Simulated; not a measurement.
## Single-point calculation of CH5BOSi

- system: CH5BOSi
- method: RHF-CCSD(T), frozen core/def2-TZVPP

The geometry comes from this level: PBE0-D4/def2-TZVP.

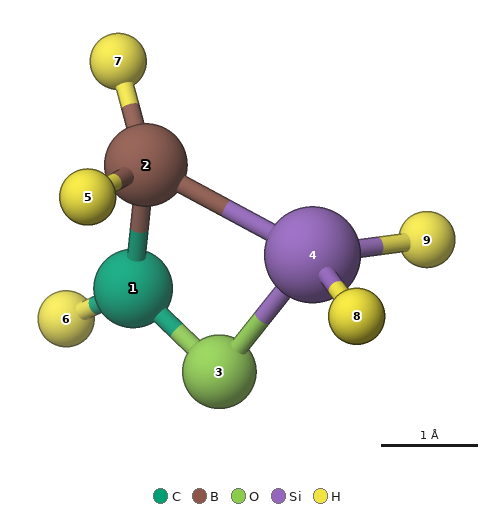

**Figure 1.** The structure as given in the input (ball-and-stick view, seen at a tilt; atoms are numbered from 1 in the order of the input). Bond lengths as drawn: B–C 1.56 Å, B–H 1.20 to 1.22 Å, B–Si 2.01 Å, C–H 1.10 Å, C–O 1.29 Å, H–Si 1.49 Å and O–Si 1.81 Å.

### The input
```yaml
crystal:
  periodic: [false, false, false]
  atoms:
    - {symbol: C, position_ang: [0.229606, 1.142058, -0.013065]}
    - {symbol: B, position_ang: [-0.656079, 0.160984, -0.837496]}
    - {symbol: O, position_ang: [1.024205, 0.524945, 0.788561]}
    - {symbol: Si, position_ang: [0.115128, -1.028141, 0.586342]}
    - {symbol: H, position_ang: [0.101659, -0.109801, -1.759354]}
    - {symbol: H, position_ang: [0.317810, 2.237137, 0.019069]}
    - {symbol: H, position_ang: [-1.770823, 0.428958, -1.176883]}
    - {symbol: H, position_ang: [1.117335, -2.117405, 0.422641]}
    - {symbol: H, position_ang: [-0.503825, -1.205097, 1.926940]}
basis:
  gaussian: {orbitals: def2-TZVPP}
correlation: {method: ccsd_t}
```

Run as:
```bash
dft run in.yaml --threads 2 --pin off --events-out ev --progress --plain --max-ram 4352MiB
```

### What the program printed
```
Functional definition: HF
  name "HF"
  cite "Fock, Z. Phys. 61, 126 (1930) doi:10.1007/BF01340294"
  parent pbe
  exchange = exact_x
  correlation = 0
1206 factors; integrals over basis functions are off by at most 1.1e-3 eV
mean field evaluation 1: about -11678.1824 eV, gradient 3.1e1 eV
mean field evaluation 2: about -11678.4585 eV, gradient 3.1e1 eV
mean field evaluation 4: about -11681.0655 eV, gradient 4.9e0 eV
mean field evaluation 8: about -11681.1435 eV, gradient 3.6e-1 eV
mean field evaluation 16: about -11681.1451 eV, gradient 1.9e-6 eV
mean field -11681.14513379 eV, -429.2741659022 hartree, gradient 1.9e-6 eV, S^2 0.000000; 0 other end points of the search recorded, 0 dependent functions left out
8 core orbitals not correlated: weight in the atoms' cores, before any rotation towards them, 1.000 or more for the frozen orbitals, at most 0.000 for the correlated occupied ones
reference -11681.14513379 eV, -429.2741659022 hartree; 11, 11 occupied and 186, 186 virtual orbitals, 1206 factors
second order -17.03554133 eV of doubles, -0.00000000 eV of singles
cycle   1  -17.38889321 eV  change   -3.5e-1 eV  update   1.1e-1
cycle   2  -17.91384063 eV  change   -5.2e-1 eV  update   3.6e-2
cycle   3  -18.05468792 eV  change   -1.4e-1 eV  update   2.3e-2
cycle   4  -18.03903677 eV  change    1.6e-2 eV  update   7.5e-3
cycle   5  -18.03710293 eV  change    1.9e-3 eV  update   3.5e-3
cycle   6  -18.03806339 eV  change   -9.6e-4 eV  update   1.3e-3
cycle   7  -18.03727258 eV  change    7.9e-4 eV  update   5.8e-4
cycle   8  -18.03746417 eV  change   -1.9e-4 eV  update   3.2e-4
cycle   9  -18.03755433 eV  change   -9.0e-5 eV  update   1.1e-4
cycle  10  -18.03746632 eV  change    8.8e-5 eV  update   4.8e-5
cycle  11  -18.03750317 eV  change   -3.7e-5 eV  update   2.0e-5
cycle  12  -18.03750758 eV  change   -4.4e-6 eV  update   7.0e-6
```

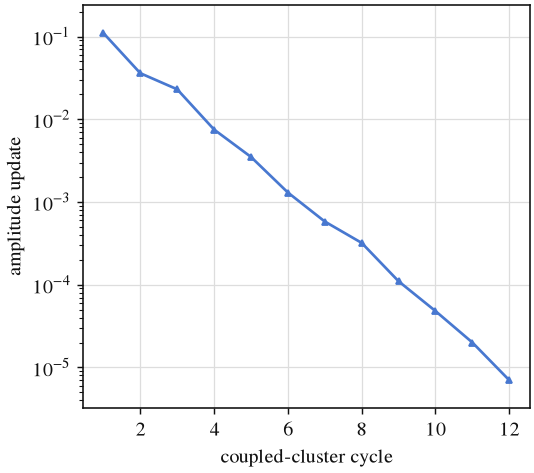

**Figure 2.** Convergence of the coupled-cluster equations: amplitude update against the coupled-cluster cycle. The residual falls at every step.

```
perturbative correction -0.79215318 eV, -0.0291110923 hartree
Total energy: -11699.97479455 eV, -429.9661431718 hartree
```

### Key numbers

| quantity | value |
| --- | --- |
| outcome | converged |
| total energy | −11699.9748 eV |
| mean-field energy | −11681.1451 eV |
| CCSD correlation | −18.0375 eV |
| (T) correction | −0.7922 eV |
| T1 diagnostic | 0.019 |
| SCF solution under orbital rotations | stable |
| hardware | 2 threads of Arm Neoverse V1, 23 GiB of memory available, shared host |
| wall time | 69 s (CPU time 2.3 min) |
| peak memory | 2.6 GiB |
